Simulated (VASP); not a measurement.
# Which axis? Three views of FeClO

FeClO (space group Pmmn, No. 59); a = 3.172 Å, b = 3.756 Å and c = 7.408 Å. This is the relaxed structure, by PBEsol with D3(BJ) dispersion in VASP.

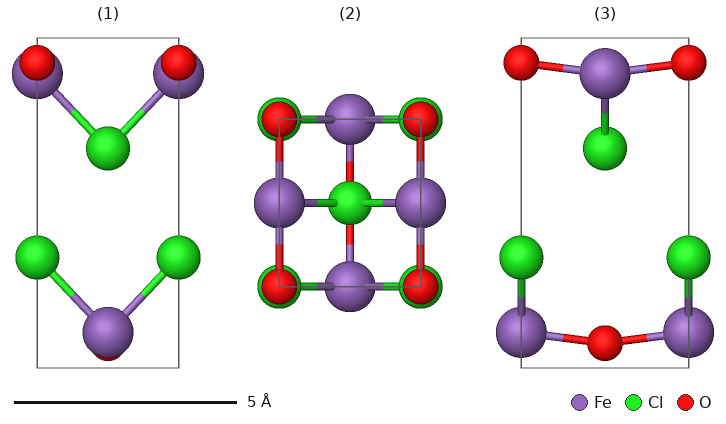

## Exercises

1. Panel (1) looks down which axis?
2. Panel (2) looks down which axis?
3. Panel (3) looks down which axis?

## Answers

1. Down b: its outline is spanned by a and c (3.17 by 7.41 Å), which the scale bar confirms.
2. Down c: its outline is spanned by a and b (3.17 by 3.76 Å), which the scale bar confirms.
3. Down a: its outline is spanned by b and c (3.76 by 7.41 Å), which the scale bar confirms.

Atoms that lie behind one another merge in such a view: the 14 balls drawn show at 9 places down a, 9 places down b and 9 places down c.

The relaxed cell's volume is 10.7 % smaller than the measured one.

Run time: 13 min on 2 MPI ranks of Intel Xeon 6975P-C (Granite Rapids), shared host (VASP, cell relaxation, PBEsol+D3(BJ), spin-polarised, FeClO, 6 atoms, k-mesh 7×6×3, cutoff 560 eV).
